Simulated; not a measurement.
# LuSe: how the settings move a single-point run

Aim: see which settings change the result for LuSe, by how much, and at what cost.

Program: an electronic-structure code. Level of theory: reference: DFT, PBE, PAW with the program's default frozen-core files, scalar-relativistic. These are calculated values, not measurements.

2 further runs of the same task are left out: 2 that didn't finish. Runs told in other sessions of the task aren't counted.

## Step 1: The structure to begin with

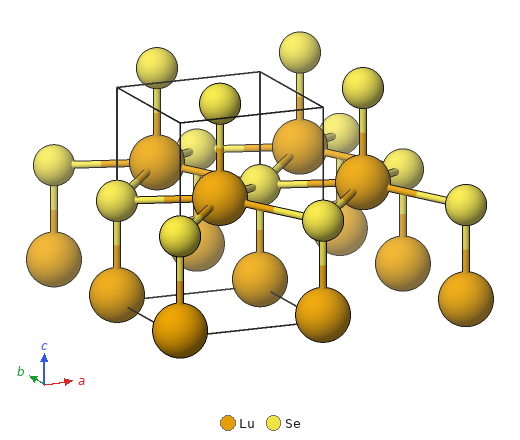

Start, viewed slightly off an axis; lutetium amber, selenium yellow. 2×2×1 cells are drawn. The cell drawn here is the conventional one.

Coordinates:

```cif
data_structure
_symmetry_space_group_name_H-M 'I4mm'
_symmetry_Int_Tables_number 107
_cell_length_a 3.9428
_cell_length_b 3.9428
_cell_length_c 5.5760
_cell_angle_alpha 90.000
_cell_angle_beta 90.000
_cell_angle_gamma 90.000
_cell_volume 86.68
loop_
_atom_site_label
_atom_site_type_symbol
_atom_site_symmetry_multiplicity
_atom_site_Wyckoff_symbol
_atom_site_fract_x
_atom_site_fract_y
_atom_site_fract_z
_atom_site_occupancy
Lu1 Lu 2 a 0.00000 0.00000 0.03000 1
Se1 Se 2 a 0.00000 0.00000 0.47000 1
```

## Step 2: The reference run

File input.yaml:

```yaml
crystal:
  lattice:
    - [0.0, 2.788, 2.788]
    - [2.788, 0.0, 2.788]
    - [2.788, 2.788, 0.0]
  atoms:
    - { symbol: Lu, position: [-0.03, -0.03, 0.03] }
    - { symbol: Se, position: [0.53, 0.53, 0.47] }
kpoints:
  mp_grid: { grid: [7, 7, 7] }
scf:
  occupations: { method: fermi_dirac, width: 0.03 }
hamiltonian:
  xc: pbe
  pseudopotentials: { kind: paw }
output:
  forces: true
  stress: true
  eigenvalues: true
  populations: true
```

Command:

```bash
dft run input.yaml --threads 1 --pin off --max-ram 2048MiB --backend cpu --events-out ev --progress --plain --runs-dir out
```

From the output:

```text
[...]
Basis set: ecut = 420 eV, 869 PW (Γ), exchange–correlation on 54×54×54 points (8 copies of the dense FFT grid, shifted against one another)
[...]
k-points: 40 of 343 (time reversal used)
[...]
SCF iter   1: F=—  HF=-20204.064194 eV  |F-HF|=—  |Δ(HF+E_count)|=         —  Δρ=1.38e-3  dr2=5.98e-4  ethr=1.77e-3  ⟨swp⟩=5.3  Hψ=4898  notcnv=0
preconditioner: auto → Kerker (q_TF=auto, 2.703 Å⁻¹)  [metal: Δε(μ)=0.027 eV  Ē_g=13.405 eV  σ=0.030 eV  W_gap=0.22  n_scr=14 (ndim 8)  ℏωp=30.4 eV  f_vac=0.000  D(μ)=1.92/eV (n_scr^D=14)]
SCF iter   2: F=—  HF=-20204.061940 eV  |F-HF|=—  |Δ(HF+E_count)|=   2.25e-3  Δρ=8.47e-4  dr2=2.36e-4  ethr=1.46e-6  ⟨swp⟩=3.6  Hψ=3262  notcnv=0  defer=4
[...]
SCF iter   6: F=—  HF=-20204.061945 eV  |F-HF|=—  |Δ(HF+E_count)|=   9.01e-7  Δρ=5.05e-5  dr2=9.11e-7  ethr=1.10e-8  ⟨swp⟩=2.7  Hψ=1904  notcnv=0  defer=4
SCF iter   7: F=-20204.061945 eV  HF=-20204.061945 eV  |F-HF|=2.56e-8  |Δ(HF+E_count)|=   9.63e-8  Δρ=1.61e-5  dr2=6.74e-8  ethr=2.44e-10  ⟨swp⟩=7.9  Hψ=7379  notcnv=0
[...]
SCF converged after 7 iterations
Free energy (F): -20204.061945 eV
[...]
E sigma→0 (E₀):  -20204.059299 eV
[...]
Fermi energy:    16.195672 eV
[...]
  P = ⅓ Tr σ = 8.2117 GPa (82.117 kbar)
[...]
```

It took 4 s on 1 thread of Intel Xeon Platinum 8488C (Sapphire Rapids), shared host; peak memory 0.43 GiB.

## Step 3: Changed: lower_state_search off

input.yaml: that of step 2 with these lines changed.

```diff
@@ -12,2 +12,3 @@
   occupations: { method: fermi_dirac, width: 0.03 }
+  lower_state_search: "off"
 hamiltonian:
```

Command:

```bash
dft run input.yaml --threads 1 --pin off --max-ram 2048MiB --backend cpu --events-out ev --progress --plain --runs-dir out
```

Log:

```text
Lu: projections on atomic orbitals take those of the free atom [Kr 4d10] 4f14 5s2 5p6 5d1 6s2, of charge +0.00 (hamiltonian.pseudopotentials.projection_atoms); the dataset's partial waves leave at most 5.1e-5 of an orbital's norm unspanned inside its sphere
Engine: dft
Pseudopotentials: kind: paw
Pseudopotential: Lu, paw, valence charge 25, recommended cutoff 420 eV (normal)
Pseudopotential: Se, paw, valence charge 16, recommended cutoff 420 eV (normal)
Functional definition: PBE
  parameter kappa = 0.804
  parameter beta = 0.06672455060314922
  exchange = pbe_x(kappa = kappa, mu = beta*pi^2/3)
  correlation = pbe_c(beta = beta)
Crystal: 2 atoms, lattice volume = 43.342 Å³
Basis set: ecut = 420 eV, 869 PW (Γ), exchange–correlation on 54×54×54 points (8 copies of the dense FFT grid, shifted against one another)
Bands: 25, of which v1, the nominal top of the filled ones, is band 21 counted from 1 (20 counted from 0)
Symmetry: 8 space group operations
Space group: I4mm (ITA 107), of the structure as read, at distance tolerance 3.5e-5 Å
k-points: 40 of 343 (time reversal used)
Non-local potential: Lu, projectors of the file, l = 0: 3, l = 1: 2, l = 2: 2, l = 3: 3
Non-local potential: Se, projectors of the file, l = 0: 2, l = 1: 2, l = 2: 3, l = 3: 1
PAW form: soft (Blöchl's): semilocal exchange-correlation on the pseudo side does not see the compensation charge
PAW one-centre angular grid: Lu, 590 points (default); XC on 64 Gauss nodes
PAW one-centre angular grid: Se, 590 points (default); XC on 64 Gauss nodes
Initial density: superposition of atomic densities (neutral atoms: chi_scale 0, normalization atom), corrected by the library's trained network
Initial wavefunctions: pseudopotential atomic-orbital guess
Functional: x = pbe(κ = 0.804, μ = 0.2195149727645171), c = pbe(β = 0.06672455060314922)
SCF iter   1: F=—  HF=-20204.064194 eV  |F-HF|=—  |Δ(HF+E_count)|=         —  Δρ=1.38e-3  dr2=5.98e-4  ethr=1.77e-3  ⟨swp⟩=5.3  Hψ=4898  notcnv=0
preconditioner: auto → Kerker (q_TF=auto, 2.703 Å⁻¹)  [metal: Δε(μ)=0.027 eV  Ē_g=13.405 eV  σ=0.030 eV  W_gap=0.22  n_scr=14 (ndim 8)  ℏωp=30.4 eV  f_vac=0.000  D(μ)=1.92/eV (n_scr^D=14)]
SCF iter   2: F=—  HF=-20204.061940 eV  |F-HF|=—  |Δ(HF+E_count)|=   2.25e-3  Δρ=8.47e-4  dr2=2.36e-4  ethr=1.46e-6  ⟨swp⟩=3.6  Hψ=3262  notcnv=0  defer=4
SCF iter   3: F=—  HF=-20204.061966 eV  |F-HF|=—  |Δ(HF+E_count)|=   2.59e-5  Δρ=3.24e-4  dr2=2.72e-5  ethr=5.75e-7  ⟨swp⟩=2.5  Hψ=2222  notcnv=0  defer=4
SCF iter   4: F=—  HF=-20204.061949 eV  |F-HF|=—  |Δ(HF+E_count)|=   1.70e-5  Δρ=1.93e-4  dr2=1.35e-5  ethr=6.65e-8  ⟨swp⟩=3.0  Hψ=2301  notcnv=0  defer=4
SCF iter   5: F=—  HF=-20204.061944 eV  |F-HF|=—  |Δ(HF+E_count)|=   4.77e-6  Δρ=1.23e-4  dr2=4.49e-6  ethr=3.30e-8  ⟨swp⟩=3.1  Hψ=2125  notcnv=0  defer=4
SCF iter   6: F=—  HF=-20204.061945 eV  |F-HF|=—  |Δ(HF+E_count)|=   9.01e-7  Δρ=5.05e-5  dr2=9.11e-7  ethr=1.10e-8  ⟨swp⟩=2.7  Hψ=1904  notcnv=0  defer=4
SCF iter   7: F=-20204.061945 eV  HF=-20204.061945 eV  |F-HF|=2.56e-8  |Δ(HF+E_count)|=   9.63e-8  Δρ=1.61e-5  dr2=6.74e-8  ethr=2.44e-10  ⟨swp⟩=7.9  Hψ=7379  notcnv=0
SCF 1 converged in 7 iterations: F = -20204.061945 eV  dr2 = 6.74e-8
SCF converged after 7 iterations
Free energy (F): -20204.061945 eV
Harris-Foulkes:  -20204.061945 eV  (|F-HF|=2.56e-8)
Internal energy: -20204.056652 eV  (E = F + TS)
E sigma→0 (E₀):  -20204.059299 eV
Entropy (-TS):   -0.005293 eV (-2.647 meV/atom)
Fermi energy:    16.195672 eV
--- Per-component energies (eV) ---
  E_band       = -259.222571
  E_kinetic    = 545.002424
  E_local      = -8623.149670  (includes V_loc(G=0)·N_el)
  E_nonlocal   = -20.395139
  E_hartree    = 3814.360174
  E_xc         = -326.070105
  E_vxc        = -361.505930  (∫ρ·V_xc dr)
  E_paw        = -9285.166790  (= ΣΔE_a)
  E_vpaw       = 572.103875  (= ΣTr[D̂ρ^β])
  E_aug_tail   = -0.000556  (compensation charges beyond the density's cutoff)
  E_ewald      = -6308.636989
  E_smearing   = -0.005293  (= −TS)
  E_closure    = 0.000000  (closes the sum)
  Σ components = -20204.061945   (vs F -20204.061945, Δ=0.00e0)
--- Forces (eV/Å), atoms counted from 1 ---
  atom   1  Lu     0.00000000     0.00000000     3.22134579
  atom   2  Se     0.00000000     0.00000000    -3.22132753
  max |Σ_I F_I| component: 1.83e-5 eV/Å
--- Stress (GPa, compression-positive) ---
        1.916257       0.000000       0.000000
        0.000000       1.916257       0.000000
        0.000000       0.000000      20.802640
  P = ⅓ Tr σ = 8.2117 GPa (82.117 kbar)
--- Band table (eV; the first three rows and the last of 40) ---
  k-point 0: bands = ["-41.0519", "-33.1367", "-33.1346", "-33.1247", "-33.1197", "-33.1197", "-11.8320", "-11.7366", "-11.7366", "0.3251", "9.9958", "10.0148", "10.0148", "10.1534", "10.1970", "10.1970", "10.1973", "12.7805", "12.8038", "12.8038", "16.1344", "16.4668", "16.6323", "16.6323", "17.0263"]
  k-point 1: bands = ["-41.0510", "-33.1367", "-33.1345", "-33.1246", "-33.1196", "-33.1196", "-11.8522", "-11.7579", "-11.7397", "0.5313", "9.9515", "10.0173", "10.0274", "10.1580", "10.1888", "10.1889", "10.1976", "11.6049", "12.4041", "12.5682", "16.0525", "16.4956", "16.5025", "17.9445", "18.2995"]
  k-point 2: bands = ["-41.0489", "-33.1368", "-33.1344", "-33.1245", "-33.1195", "-33.1195", "-11.9171", "-11.7844", "-11.7467", "1.0372", "9.4963", "10.0595", "10.0662", "10.1659", "10.1735", "10.1736", "10.1984", "10.4131", "11.6787", "11.7907", "16.3027", "17.2694", "17.3421", "19.9326", "20.2766"]
  k-point 39: bands = ["-41.0455", "-33.1365", "-33.1333", "-33.1248", "-33.1191", "-33.1191", "-11.9923", "-11.8157", "-11.7945", "1.3336", "10.0077", "10.0638", "10.0693", "10.1603", "10.1667", "10.1676", "10.1951", "10.3726", "11.2910", "11.9265", "14.6320", "17.7331", "18.9150", "19.4991", "19.6174"]
--- Löwdin populations: 2 sites ---
  site symbol       q [e]
     0     Lu     24.8516
     1     Se     16.0764
  spilling = 0.001756 (of n_electrons = 41.000000)
```

Run time: 4.2 s. Hardware: 1 thread of Intel Xeon Platinum 8488C (Sapphire Rapids), shared host; peak memory 0.42 GiB.

The changed input (search for lower states) leaves the energy the same to the digits printed.

## Step 4: The same system, input altered

input.yaml: that of step 2 with these lines changed.

```diff
@@ -8,2 +8,3 @@
     - { symbol: Se, position: [0.53, 0.53, 0.47] }
+  symmetry: { detect: false }
 kpoints:
@@ -12,2 +13,3 @@
   occupations: { method: fermi_dirac, width: 0.03 }
+  convergence: { dr2_threshold: 0.0001 }
 hamiltonian:
```

Command:

```bash
dft run input.yaml --threads 1 --pin off --max-ram 2048MiB --backend cpu --events-out ev --progress --plain --runs-dir out
```

Log:

```text
Warning: scf.convergence.dr2_threshold = 1e-4 eV is looser than this run's default, which is 1e-7 eV or tighter. The error in the forces grows as the threshold's square root, so leave the key out unless less accurate forces are enough
Warning: output.stress: scf.convergence.dr2_threshold = 1e-4 eV is looser than the 2e-10 eV advised for a printed stress (1e-10 eV for each atom of the cell: 2). What an SCF threshold leaves in a stress goes as its square root, and in the free energy as the threshold itself, and one threshold admits the most on a small cell: of the crystals measured, under no hybrid functional and no lock of the moments, on runs that ended without the residual-converged pass, on stresses that held no estimate of that error, the worst erred by over 100 MPa in a component at 1e-7 eV an atom and by under 5 at 1e-10. Set scf.convergence.dr2_threshold to 2e-10 eV or tighter. The threshold is an SCF's pass mark: one that does not reach it within its budget of iterations ends unconverged, or closes short of it on a stop that the run arms, and scf.convergence.dr2_threshold's page says what that costs each kind of run
Lu: projections on atomic orbitals take those of the free atom [Kr 4d10] 4f14 5s2 5p6 5d1 6s2, of charge +0.00 (hamiltonian.pseudopotentials.projection_atoms); the dataset's partial waves leave at most 5.1e-5 of an orbital's norm unspanned inside its sphere
[... 9 set-up lines as earlier in the session ...]
Crystal: 2 atoms, lattice volume = 43.342 Å³
Basis set: ecut = 420 eV, 869 PW (Γ), exchange–correlation on 54×54×54 points (8 copies of the dense FFT grid, shifted against one another)
Bands: 25, of which v1, the nominal top of the filled ones, is band 21 counted from 1 (20 counted from 0)
Symmetry: 1 space group operations
k-points: 172 of 343 (time reversal used)
[... 8 set-up lines as earlier in the session ...]
SCF iter   1: F=—  HF=-20204.064302 eV  |F-HF|=—  |Δ(HF+E_count)|=         —  Δρ=1.41e-3  dr2=6.06e-4  ethr=1.77e-3  ⟨swp⟩=5.3  Hψ=21113  notcnv=0
preconditioner: auto → Kerker (q_TF=auto, 2.703 Å⁻¹)  [metal: Δε(μ)=0.027 eV  Ē_g=13.405 eV  σ=0.030 eV  W_gap=0.22  n_scr=14 (ndim 8)  ℏωp=30.4 eV  f_vac=0.000  D(μ)=1.92/eV (n_scr^D=14)]
SCF iter   2: F=—  HF=-20204.061938 eV  |F-HF|=—  |Δ(HF+E_count)|=   2.36e-3  Δρ=8.59e-4  dr2=2.33e-4  ethr=1.48e-6  ⟨swp⟩=3.6  Hψ=14160  notcnv=0  defer=20
iter 3 did not close the SCF: its close was put off for the readings that it lacked (scf_convergence_deferred on its scf_iter line)
SCF iter   3: F=-20204.061924 eV  HF=-20204.061952 eV  |F-HF|=2.76e-5  |Δ(HF+E_count)|=   1.36e-5  Δρ=2.87e-4  dr2=2.26e-5  ethr=5.68e-7  ⟨swp⟩=2.3  Hψ=8176  notcnv=0  defer=20
iter 4 did not close the SCF: its close was put off for the readings that it lacked (scf_convergence_deferred on its scf_iter line)
SCF iter   4: F=-20204.061929 eV  HF=-20204.061949 eV  |F-HF|=1.97e-5  |Δ(HF+E_count)|=   3.03e-6  Δρ=1.88e-4  dr2=1.18e-5  ethr=5.52e-8  ⟨swp⟩=3.1  Hψ=10737  notcnv=0  defer=20
iter 5 did not close the SCF: its close was put off for the readings that it lacked (scf_convergence_deferred on its scf_iter line)
SCF iter   5: F=-20204.061943 eV  HF=-20204.061945 eV  |F-HF|=1.95e-6  |Δ(HF+E_count)|=   3.78e-6  Δρ=1.34e-4  dr2=4.39e-6  ethr=2.88e-8  ⟨swp⟩=3.0  Hψ=8917  notcnv=0  defer=20
SCF iter   6: F=-20204.061945 eV  HF=-20204.061945 eV  |F-HF|=2.81e-7  |Δ(HF+E_count)|=   1.44e-7  Δρ=6.04e-5  dr2=1.07e-6  ethr=1.07e-8  ⟨swp⟩=5.9  Hψ=24896  notcnv=0
SCF 1 converged in 6 iterations: F = -20204.061945 eV  dr2 = 1.07e-6
SCF converged after 6 iterations
Free energy (F): -20204.061945 eV
Harris-Foulkes:  -20204.061945 eV  (|F-HF|=2.81e-7)
Internal energy: -20204.056651 eV  (E = F + TS)
E sigma→0 (E₀):  -20204.059298 eV
Entropy (-TS):   -0.005294 eV (-2.647 meV/atom)
Fermi energy:    16.195635 eV
--- Per-component energies (eV) ---
  E_band       = -259.240001
  E_kinetic    = 545.003412
  E_local      = -8623.161966  (includes V_loc(G=0)·N_el)
  E_nonlocal   = -20.409644
  E_hartree    = 3814.370827
  E_xc         = -326.070702
  E_vxc        = -361.506575  (∫ρ·V_xc dr)
  E_paw        = -9285.151033  (= ΣΔE_a)
  E_vpaw       = 572.087855  (= ΣTr[D̂ρ^β])
  E_aug_tail   = -0.000556  (compensation charges beyond the density's cutoff)
  E_ewald      = -6308.636989
  E_smearing   = -0.005294  (= −TS)
  E_closure    = 0.000000  (closes the sum)
  Σ components = -20204.061945   (vs F -20204.061945, Δ=0.00e0)
--- Forces (eV/Å), atoms counted from 1 ---
  atom   1  Lu    -0.00000333     0.00000526     3.22021560
  atom   2  Se     0.00000238    -0.00000514    -3.22128031
  max |Σ_I F_I| component: 1.06e-3 eV/Å
--- Stress (GPa, compression-positive) ---
        1.915780       0.000081       0.000029
        0.000082       1.915638      -0.000063
        0.000030      -0.000062      20.802279
  P = ⅓ Tr σ = 8.2112 GPa (82.112 kbar)
--- Band table (eV; the first three rows and the last of 172) ---
  k-point 0: bands = ["-41.0520", "-33.1379", "-33.1358", "-33.1259", "-33.1209", "-33.1209", "-11.8319", "-11.7368", "-11.7367", "0.3249", "9.9957", "10.0145", "10.0145", "10.1531", "10.1967", "10.1967", "10.1970", "12.7803", "12.8038", "12.8038", "16.1344", "16.4666", "16.6323", "16.6323", "17.0262"]
  k-point 1: bands = ["-41.0510", "-33.1379", "-33.1357", "-33.1258", "-33.1208", "-33.1208", "-11.8521", "-11.7580", "-11.7399", "0.5311", "9.9512", "10.0170", "10.0271", "10.1576", "10.1884", "10.1886", "10.1972", "11.6048", "12.4040", "12.5680", "16.0525", "16.4956", "16.5025", "17.9444", "18.2994"]
  k-point 2: bands = ["-41.0489", "-33.1379", "-33.1356", "-33.1257", "-33.1207", "-33.1207", "-11.9171", "-11.7845", "-11.7468", "1.0370", "9.4962", "10.0593", "10.0659", "10.1656", "10.1732", "10.1733", "10.1981", "10.4129", "11.6786", "11.7906", "16.3026", "17.2694", "17.3420", "19.9325", "20.2765"]
  k-point 171: bands = ["-41.0466", "-33.1379", "-33.1354", "-33.1256", "-33.1206", "-33.1206", "-11.9730", "-11.8066", "-11.7704", "1.5427", "8.7778", "10.1014", "10.1262", "10.1623", "10.1713", "10.1778", "10.1880", "10.1990", "10.9478", "11.2640", "17.3851", "18.1741", "18.6900", "19.6710", "20.7760"]
--- Löwdin populations: 2 sites ---
  site symbol       q [e]
     0     Lu     24.8515
     1     Se     16.0765
  spilling = 0.001756 (of n_electrons = 41.000000)
```

It took 15 s on 1 thread of Intel Xeon Platinum 8488C (Sapphire Rapids), shared host; peak memory 0.53 GiB.

## Step 5: Checking the result

The program finished normally, with warnings (force scf threshold loose, stress scf threshold loose). Its log warns: «scf.convergence.dr2_threshold = 1e-4 eV is looser than this run's default, which is 1e-7 eV or tighter. The error in the forces grows as the threshold's square root ...»

In the input, scf.convergence.dr2_threshold is 0.0001. With so loose a criterion, "converged" says little: forces and stress carry the leftover error to first order.

The way back: delete scf.convergence.dr2_threshold (the default then holds).

The changed use of symmetry and convergence setting doesn't alter the result here (within 0.5 meV/atom). Cost: 6 SCF cycles against 7, 15 s against 4 s.

## Step 6: Comparison

```csv
run,ending,energy change,pressure (GPa),gap (eV),force (eV/Å),cycles,time
reference,converged,0,8.2,0.00,3.22,7,4 s
1: lower_state_search off,converged,0.0 meV/atom,8.2,0.00,3.22,7,4.2 s
"2: symmetry.detect false, dr2_threshold 0.0001",converged,0.0 meV/atom,8.2,0.00,3.22,6,15 s
```

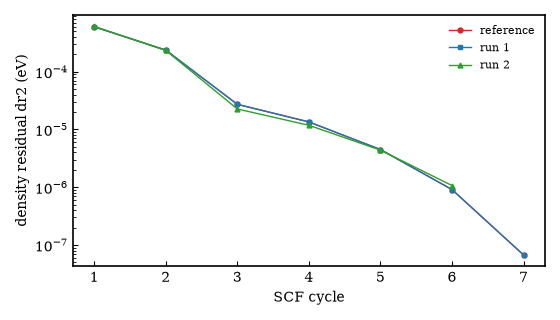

Residual by cycle in the longest SCF loop of each run; runs are numbered as in the table.

Of the converged runs whose energies compare with the reference's, none moves it noticeably. Of the variants the dearest is «symmetry.detect false, dr2_threshold 0.0001» (15 s), the cheapest «lower_state_search off» (4.2 s), on a shared host.
